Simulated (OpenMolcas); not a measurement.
**Mn³⁺ among point charges: CASSCF and CASPT2 levels and susceptibility**

Aim: the splitting of the states of Mn³⁺ in the field of 6 point charges, its lowest levels with spin-orbit coupling and its magnetic susceptibility.

Program: OpenMolcas 26.06. Level of theory: state-averaged CASSCF and CASPT2, spin-orbit coupling by RASSI with atomic mean-field integrals. These are calculated values, not measurements, unless marked.

### Step 1. The atom as given

| Item | Value |
| --- | --- |
| Species | Mn³⁺ (manganese, Z = 25, 22 electrons) |
| Basis | ANO-RCC-VDZP [5s4p2d1f], 34 functions |
| Scalar Hamiltonian | DKH2, point nucleus |
| Inactive shells | 1s 2s 2p 3s 3p |
| Active space | 4 electrons in 5 orbitals (3d) |
| Some configurations of this space | 3d⁴ |
| Orbitals | optimised for each spin and parity, averaged over all roots |

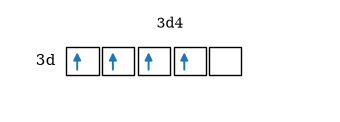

The shells outside the core, filled by Hund's rule for the drawing.

The ion sits among 6 point charges of -2 e arranged as a trigonal prism (D3h), 2.05 Å from the ion, with a polar angle of 44.2° against the regular 49.1°.

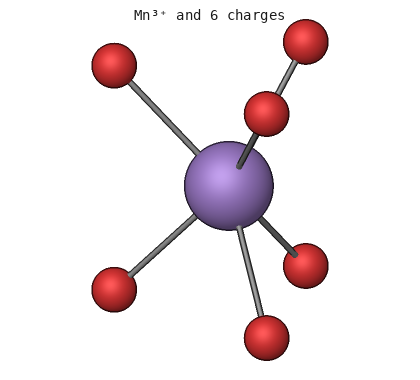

The ion and the point charges (red).

Each step is its own input file, run in one work folder so that later steps find the files of earlier ones. Only the result sections of each output are shown. Labels, J, g values, rates, χT and fits are worked out afterwards by a script from the matrices that RASSI stores.

### Step 2. One- and two-electron integrals

Input file a.inp:

```
&GATEWAY
Coord
1

Mn 0.0 0.0 0.0
Basis=ANO-RCC-VDZP
Group=NoSym
NoMove
AngMom=0.0 0.0 0.0
AMFI
XField
6 Angstrom 0
1.428932 0.000000 1.469916 -2.000000
-0.714466 1.237491 1.469916 -2.000000
-0.714466 -1.237491 1.469916 -2.000000
1.428932 0.000000 -1.469916 -2.000000
-0.714466 1.237491 -1.469916 -2.000000
-0.714466 -1.237491 -1.469916 -2.000000
&SEWARD
```

Launch:

```console
$ OMP_NUM_THREADS=1 MOLCAS_MEM=1689 MOLCAS_PROJECT=a pymolcas a.inp > a.log
```

What it wrote:

```text
Basis set label: MN.ANO-RCC...5S4P2D1F.

      Electronic valence basis set:
      ------------------
      Associated Effective Charge  25.000000 au
      Associated Actual Charge     25.000000 au
      Nuclear Model: Point charge

      Shell  nPrim  nBasis  Cartesian Spherical Contaminant
         s      21       5        X
         p      15       4        X
         d      10       2                 X
         f       6       1                 X
                  Relativistic Douglas-Kroll-Hess integrals:
                    - DKH order of Hamiltonian: 2
                    - DKH order of Properties : 0
                  Atomic mean-field integrals
```

### Step 3. Reference wave functions, quintets, 5 roots

Input file a.inp:

```
&RASSCF
FileOrb=start.orb
Symmetry=1
Spin=5
nActEl=4 0 0
Inactive=9
Ras2=5
CIRoot=5 5 1
SDav=5
CIMx=300
Iter=120 100
PrWF=0.3
OrbListing=Nothing
MaxOrb=0
>>> COPY $Project.JobIph JOB001
```

start.orb holds the contracted functions of the basis, ordered by shell, or the orbitals of the step before.

What it wrote, cut to the lines that bear on the results:

```text
[...]
      Number of active orbitals                  5
[...]
      Spin quantum number                      2.0
[...]
      Active orbitals                            5
[...]
      Number of CSFs                             5
      Number of root(s) required                 5
[...]
      Convergence after  8 iterations
[...]
      Natural orbitals and occupation numbers for root  1
      sym 1:   1.000000  -0.000000   1.000000   1.000000   1.000000
      Natural orbitals and occupation numbers for root  2
      sym 1:   1.000000  -0.000000   1.000000   1.000000   1.000000
      Natural orbitals and occupation numbers for root  3
      sym 1:   0.000000   1.000000   1.000000   1.000000   1.000000
::    RASSCF root number  1 Total energy:  -1164.71751649
::    RASSCF root number  2 Total energy:  -1164.71751649
::    RASSCF root number  3 Total energy:  -1164.71520251
::    RASSCF root number  4 Total energy:  -1164.68194305
::    RASSCF root number  5 Total energy:  -1164.68194305
```

### Step 4. CASSCF: triplets, 45 roots

Input file a.inp:

```
&RASSCF
FileOrb=start.orb
Symmetry=1
Spin=3
nActEl=4 0 0
Inactive=9
Ras2=5
CIRoot=45 45 1
SDav=45
CIMx=300
Iter=120 100
PrWF=0.3
OrbListing=Nothing
MaxOrb=0
>>> COPY $Project.JobIph JOB002
```

Launch:

```console
$ OMP_NUM_THREADS=1 MOLCAS_MEM=1689 MOLCAS_PROJECT=a pymolcas a.inp > a.log
```

What it wrote, cut to the lines that bear on the results:

```text
[...]
      Number of active orbitals                  5
[...]
      Spin quantum number                      1.0
[...]
      Active orbitals                            5
[...]
      Number of CSFs                            45
      Number of root(s) required                45
[...]
      Convergence after  7 iterations
[...]
      Natural orbitals and occupation numbers for root  1
      sym 1:   0.999002   0.500000   1.000000   0.500000   1.000998
      Natural orbitals and occupation numbers for root  2
      sym 1:   1.000000   0.500000   1.000998   0.500000   0.999002
      Natural orbitals and occupation numbers for root  3
      sym 1:   0.843541   0.236738   0.991272   0.236874   1.691576
::    RASSCF root number  1 Total energy:  -1164.61352307
::    RASSCF root number  2 Total energy:  -1164.61352307
::    RASSCF root number  3 Total energy:  -1164.61188083
[...]
::    RASSCF root number 27 Total energy:  -1164.55487540
::    RASSCF root number 28 Total energy:  -1164.55487540
::    RASSCF root number 29 Total energy:  -1164.55269892
::    RASSCF root number 30 Total energy:  -1164.55269892
```

### Step 5. CASSCF: singlets, 50 roots

Input file a.inp:

```
&RASSCF
FileOrb=start.orb
Symmetry=1
Spin=1
nActEl=4 0 0
Inactive=9
Ras2=5
CIRoot=50 50 1
SDav=50
CIMx=300
Iter=120 100
PrWF=0.3
OrbListing=Nothing
MaxOrb=0
>>> COPY $Project.JobIph JOB003
```

What it wrote, cut to the lines that bear on the results:

```text
[...]
      Number of active orbitals                  5
[...]
      Spin quantum number                      0.0
[...]
      Active orbitals                            5
[...]
      Number of CSFs                            50
      Number of root(s) required                50
[...]
      Convergence after  7 iterations
[...]
      Natural orbitals and occupation numbers for root  1
      sym 1:   0.998843   0.117241   1.768889   0.116183   0.998843
      Natural orbitals and occupation numbers for root  2
      sym 1:   0.998847   0.116184   1.768889   0.117240   0.998840
      Natural orbitals and occupation numbers for root  3
      sym 1:   0.998158   0.500002   0.999996   0.500001   1.001843
::    RASSCF root number  1 Total energy:  -1164.56083968
::    RASSCF root number  2 Total energy:  -1164.56083968
::    RASSCF root number  3 Total energy:  -1164.55941420
[...]
::    RASSCF root number 27 Total energy:  -1164.49573346
::    RASSCF root number 28 Total energy:  -1164.48250389
::    RASSCF root number 29 Total energy:  -1164.48250200
::    RASSCF root number 30 Total energy:  -1164.46728055
```

### Step 6. RASSI: spin-orbit coupling between the states

Input file a.inp:

```
&RASSI
NrOfJobIphs=3 5 45 50
1 2 3 4 5
1 2 3 4 5 6 7 8 9 10 11 12 13 14 15 16 17 18 19 20 21 22 23 24 25 26 27
28 29 30 31 32 33 34 35 36 37 38 39 40 41 42 43 44 45
1 2 3 4 5 6 7 8 9 10 11 12 13 14 15 16 17 18 19 20 21 22 23 24 25 26 27
28 29 30 31 32 33 34 35 36 37 38 39 40 41 42 43 44 45 46 47 48 49 50
IphNames
JOB001
JOB002
JOB003
EJob
SpinOrbit
DIPRint=1.0
SOCoupling=1000.0
Subsets=2
Property=9
'ANGMOM' 1 'ANGMOM' 2 'ANGMOM' 3 'MLTPL  1' 1 'MLTPL  1' 2 'MLTPL  1' 3
'AMFI' 1 'AMFI' 2 'AMFI' 3
SOProperty=3
'ANGMOM' 1 'ANGMOM' 2 'ANGMOM' 3
```

Launch:

```console
$ OMP_NUM_THREADS=1 MOLCAS_MEM=1689 MOLCAS_PROJECT=a pymolcas a.inp > a.log
```

What it wrote, cut to the lines that bear on the results:

```text
SPIN-FREE ENERGIES:
  (Shifted by EMIN (a.u.) =      -1164.7175164946)
 SF State       Relative EMIN(au)   Rel lowest level(eV)    D:o, cm**(-1)      L_eff
     1             0.0000000000        0.0000000000              0.0000         2.0
     2             0.0000000067        0.0000001821              0.0015         2.0
     3             0.0023139816        0.0629666459            507.8602         2.0
     4             0.0355734437        0.9680027163           7807.4684         2.0
     5             0.0355734444        0.9680027366           7807.4686         2.0
     6             0.1039934279        2.8298053327          22823.9192         5.0
     7             0.1039934279        2.8298053327          22823.9192         5.0
     8             0.1056356606        2.8744927618          23184.3477         4.3
     9             0.1056356606        2.8744927618          23184.3477         4.3
    10             0.1084557822        2.9512321810          23803.2928         4.6
[...]
Eigenvalues of complex Hamiltonian:
   -----------------------------------
  (Shifted by EMIN (a.u.) =      -1164.7175164946)
 SO State       Relative EMIN(au)   Rel lowest level(eV)    D:o, cm**(-1)     J-value
     1            -0.0015399344        0.0000000000              0.0000         1.4
     2            -0.0014932328        0.0012708151             10.2498         1.4
     3            -0.0014932318        0.0012708444             10.2501         1.4
     4            -0.0005383250        0.0272551800            219.8279         2.7
     5            -0.0004556673        0.0295044127            237.9691         2.5
     6            -0.0004556624        0.0295045448            237.9702         2.5
     7            -0.0001510497        0.0377934783            304.8250         1.9
     8            -0.0001510497        0.0377934783            304.8250         1.9
     9             0.0008095191        0.0639318886            515.6455         2.2
    10             0.0008095192        0.0639318887            515.6455         2.2
    11             0.0027329240        0.1162704001            937.7840         3.0
[...]
```

These steps: 28 s of run time, 1 thread of Arm Neoverse V1, shared host.

States without spin-orbit coupling:

```
state  degeneracy  E (cm-1)  free-ion L (%)
   5E           2         0         D (100)
  5A1           1       508         D (100)
   5E           2      7807         D (100)
   3E           2     22824         H (100)
   3E           2     23184          H (45)
  3A1           1     23803          H (64)
  3A2           1     23811          H (65)
  3A2           1     24242          H (65)
   3E           2     25003          H (85)
   3E           2     25327          H (82)
   3E           2     25837          F (52)
   3E           2     27666          P (49)
  3A2           1     28410          P (55)
   3E           2     28438          F (57)
  3A2           1     29944          F (98)
  3A1           1     29963          F (98)
  3A2           1     31664          P (39)
  3A1           1     31680          G (89)
   1E           2     34387          I (79)
  3A1           1     34437          G (66)
  3A2           1     34441          G (66)
   1E           2     34699         I (100)
   3E           2     34956          G (54)
  1A1           1     35445          G (92)
```

With spin-orbit coupling:

```
E (cm-1)  Degeneracy  Label  2S+1                g
     0.0           1     A1     5                 
    10.2           2      E     5   0.00 0.00 5.11
   219.8           1     A2     5                 
   238.0           2      E     5   0.00 0.00 3.06
   304.8           2      E     5   0.00 0.00 6.34
   515.6           2            5  0.00 0.00 10.01
   937.8           2      E     5   0.00 0.00 7.67
    1013           2      E     5   0.00 0.00 3.84
    1035           1     A1     5                 
    7753           2            5   0.00 0.00 4.01
    7948           2      E     5   0.00 0.00 0.01
    8137           2      E     5   0.00 0.00 4.00
    8319           2            5   0.00 0.00 8.00
    8494           2      E     5  0.00 0.00 12.00
   22909           2      E     3   0.00 0.00 6.02
   23081           1     A2     3                 
   23082           1     A1     3                 
   23125           2      E     3  0.00 0.00 10.01
   23335           2      E     3   0.00 0.00 3.78
   23340           2            3  0.00 0.00 13.99
   23764           2      E     3   0.00 0.00 0.03
   23917           2      E     3   0.00 0.00 9.88
   24157           1     A2     3                 
   24163           1     A1     3
```

The table of states holds 24 of 65 computed; the rest, higher up, is left out. Principal g values are given for doublets only; a zero marks a field direction without first-order Zeeman splitting.

Powder χT (cm³ K/mol): 0.33 at 2 K, 0.78 at 5 K, 1.13 at 10 K, 1.29 at 20 K, 1.37 at 50 K, 1.48 at 100 K, 1.63 at 150 K, 1.79 at 200 K, 1.93 at 250 K, 2.05 at 300 K.

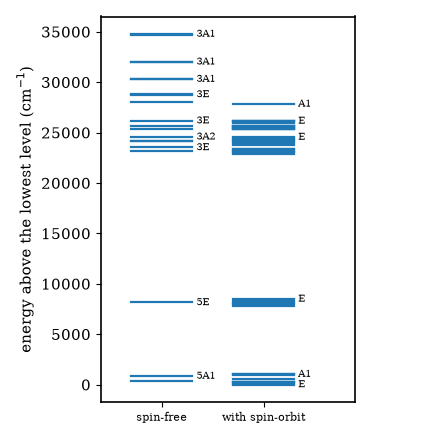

The states in the field without (left) and with (right) spin-orbit coupling.

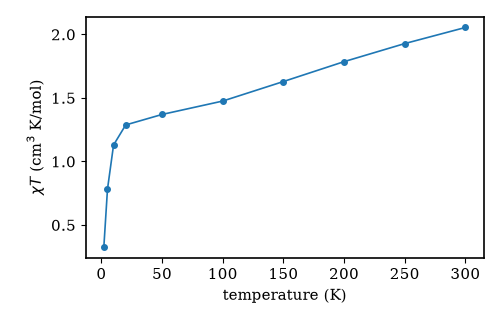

χT against temperature.

Orbitals of the lowest block (energies include the constant potential of the surroundings):

```
shell     space  energy (hartree)  mean occupation  ⟨r²⟩ (bohr²)
   1s  inactive         -240.7448            2.000       0.00495
   2s  inactive          -27.8166            2.000        0.0910
   2p  inactive          -23.1731            6.000        0.0745
   3s  inactive           -2.1274            2.000         0.827
   3p  inactive           -0.7255            6.000         0.937
   3d      RAS2                              4.000          1.34
```

### Step 7. CASPT2: IPEA 0.25, imaginary shift 0.1 (closed shells correlated: 3s 3p)

Input file a.inp:

```
>>> COPY JOB001 $Project.JobIph
&CASPT2
Multistate=5 1 2 3 4 5
NoMult
Frozen=5
IPEA=0.25
Imaginary=0.1
MaxIter=60
WThr=0.0 0.3 0.05
PrWF=0.5
NoMix
>>> COPY JOB002 $Project.JobIph
&CASPT2
Multistate=45 1 2 3 4 5 6 7 8 9 10 11 12 13 14 15 16 17 18 19 20 21 22
23 24 25 26 27 28 29 30 31 32 33 34 35 36 37 38 39 40 41 42 43 44 45
NoMult
Frozen=5
IPEA=0.25
Imaginary=0.1
MaxIter=60
WThr=0.0 0.3 0.05
PrWF=0.5
NoMix
>>> COPY JOB003 $Project.JobIph
&CASPT2
Multistate=50 1 2 3 4 5 6 7 8 9 10 11 12 13 14 15 16 17 18 19 20 21 22
23 24 25 26 27 28 29 30 31 32 33 34 35 36 37 38 39 40 41 42 43 44 45 46
47 48 49 50
NoMult
Frozen=5
IPEA=0.25
Imaginary=0.1
MaxIter=60
WThr=0.0 0.3 0.05
PrWF=0.5
NoMix
```

What it wrote, cut to the lines that bear on the results:

```text
[...]
      Active orbitals                            5
[...]
      E2 (Variational):          -0.2622904904
      Total energy:           -1164.9798069850
[...]
::    CASPT2 Root  1     Total energy:  -1164.97980698
::    CASPT2 Root  2     Total energy:  -1164.97980698
[...]
::    CASPT2 Root 27     Total energy:  -1164.77996854
::    CASPT2 Root 28     Total energy:  -1164.76606782
::    CASPT2 Root 29     Total energy:  -1164.76605445
::    CASPT2 Root 30     Total energy:  -1164.75066841
```

Time for this run: 9.2 s (1 thread of Arm Neoverse V1, shared host).

SS-CASPT2: lowest energy less the reference's lowest, -0.2623 hartree; reference weights 0.944 to 0.961.

Spin-free states, with their symmetry labels:

```
state  degeneracy  E (cm-1)  free-ion L (%)
   5E           2         0         D (100)
  5A1           1       978         D (100)
   5E           2      8257         D (100)
   3E           2     21023          H (45)
   3E           2     21246         H (100)
  3A1           1     21875          H (64)
  3A2           1     21879          H (65)
   3E           2     22399          F (52)
  3A2           1     23158          H (65)
   3E           2     24085          H (82)
   3E           2     24193          H (85)
   3E           2     24340          P (49)
  3A2           1     25249          P (55)
   3E           2     26386          F (57)
  3A1           1     26698          F (98)
  3A2           1     26700          F (98)
  3A2           1     29055          P (39)
  3A1           1     29288          G (89)
  1A1           1     30367          G (92)
   1E           2     31882          G (88)
  3A2           1     32465          G (66)
  3A1           1     32471          G (66)
   1E           2     32728         I (100)
   1E           2     32764          I (79)
```

With spin-orbit coupling:

```json
{"E (cm-1)": "0", "Degeneracy": "2", "Label": "E", "2S+1": "5", "g": "0.00 0.00 5.51"}
{"E (cm-1)": "11", "Degeneracy": "1", "Label": "A1", "2S+1": "5", "g": ""}
{"E (cm-1)": "160", "Degeneracy": "1", "Label": "A2", "2S+1": "5", "g": ""}
{"E (cm-1)": "200", "Degeneracy": "2", "Label": "E", "2S+1": "5", "g": "0.00 0.00 2.56"}
{"E (cm-1)": "300", "Degeneracy": "2", "Label": "E", "2S+1": "5", "g": "0.00 0.00 6.12"}
{"E (cm-1)": "460", "Degeneracy": "2", "Label": "", "2S+1": "5", "g": "0.00 0.00 10.01"}
{"E (cm-1)": "1300", "Degeneracy": "2", "Label": "E", "2S+1": "5", "g": "0.00 0.00 7.89"}
{"E (cm-1)": "1360", "Degeneracy": "2", "Label": "E", "2S+1": "5", "g": "0.00 0.00 3.94"}
{"E (cm-1)": "1380", "Degeneracy": "1", "Label": "A1", "2S+1": "5", "g": ""}
{"E (cm-1)": "8140", "Degeneracy": "1", "Label": "A1", "2S+1": "5", "g": ""}
{"E (cm-1)": "8140", "Degeneracy": "1", "Label": "A2", "2S+1": "5", "g": ""}
{"E (cm-1)": "8340", "Degeneracy": "2", "Label": "E", "2S+1": "5", "g": "0.00 0.00 0.01"}
{"E (cm-1)": "8530", "Degeneracy": "2", "Label": "E", "2S+1": "5", "g": "0.00 0.00 4.00"}
{"E (cm-1)": "8710", "Degeneracy": "2", "Label": "", "2S+1": "5", "g": "0.00 0.00 8.00"}
{"E (cm-1)": "8880", "Degeneracy": "2", "Label": "E", "2S+1": "5", "g": "0.00 0.00 12.00"}
{"E (cm-1)": "20890", "Degeneracy": "1", "Label": "A2", "2S+1": "3", "g": ""}
{"E (cm-1)": "20890", "Degeneracy": "1", "Label": "A1", "2S+1": "3", "g": ""}
{"E (cm-1)": "21100", "Degeneracy": "2", "Label": "E", "2S+1": "3", "g": "0.00 0.00 3.95"}
{"E (cm-1)": "21280", "Degeneracy": "2", "Label": "E", "2S+1": "3", "g": "0.00 0.00 6.01"}
{"E (cm-1)": "21500", "Degeneracy": "2", "Label": "E", "2S+1": "3", "g": "0.00 0.00 6.60"}
{"E (cm-1)": "21500", "Degeneracy": "2", "Label": "E", "2S+1": "3", "g": "0.00 0.00 3.26"}
{"E (cm-1)": "21710", "Degeneracy": "1", "Label": "A1", "2S+1": "3", "g": ""}
{"E (cm-1)": "21710", "Degeneracy": "1", "Label": "A2", "2S+1": "3", "g": ""}
{"E (cm-1)": "21960", "Degeneracy": "2", "Label": "E", "2S+1": "3", "g": "0.00 0.00 9.95"}
```

Powder χT (cm³ K/mol): 1.10 at 2 K, 1.30 at 5 K, 1.44 at 10 K, 1.51 at 20 K, 1.57 at 50 K, 1.70 at 100 K, 1.86 at 150 K, 2.01 at 200 K, 2.13 at 250 K, 2.24 at 300 K.

### Step 8. The methods side by side

A. CASSCF
B. SS-CASPT2, IPEA 0.25, imaginary shift 0.1 (closed shells correlated: 3s 3p)

```
method  ground state  first state of that spin (cm-1)  first gap with spin-orbit (cm-1)  χT at 300 K
     A            5E                        5A1 507.9                              10.2         2.05
     B            5E                        5A1 978.2                              11.4         2.24
```

### Step 9. Results

```
                                            quantity                                                                        value
                                              method  SS-CASPT2, IPEA 0.25, imaginary shift 0.1 (closed shells correlated: 3s 3p)
                              spin-free ground state                                               5E, 2-fold in its orbital part
first state of the same spin within the active space                                                              5A1 at 978 cm⁻¹
                                        lowest level                                               2-fold E, g = 0.00, 0.00, 5.51
                                          next level                                                                    11.4 cm⁻¹
                                         χT at 300 K                                                               2.24 cm³ K/mol
                           effective moment at 300 K                                                                      4.23 μB
```

Cost by method:

```
                                              method  time of its own steps  time with the reference
                                           A. CASSCF                   28 s                     28 s
B. SS-CASPT2, IPEA 0.25, imaginary shift 0.1, +3s 3p                  9.2 s                     37 s
```

Times are of one thread on a shared host.

The spin-free ground state (5E) comes to 100 % from free-ion D terms and keeps the highest spin of the shell. χT at 300 K is 2.24, against 3.01 cm³ K/mol for the spin alone, so orbital moment, zero-field splitting or mixing of spin states lowers it. An active space of the d shell alone favours high spin; real ions in strong fields can be low spin. CASPT2 does not keep the components of a term degenerate, and the means are used. Point charges leave out covalency, so the field and the spin state can differ from those of real complexes. With metal d orbitals alone active, the gaps between spin states are rough; where two lie within a few thousand cm-1, their order is open. This is an electrostatic model: the charges have no orbitals.
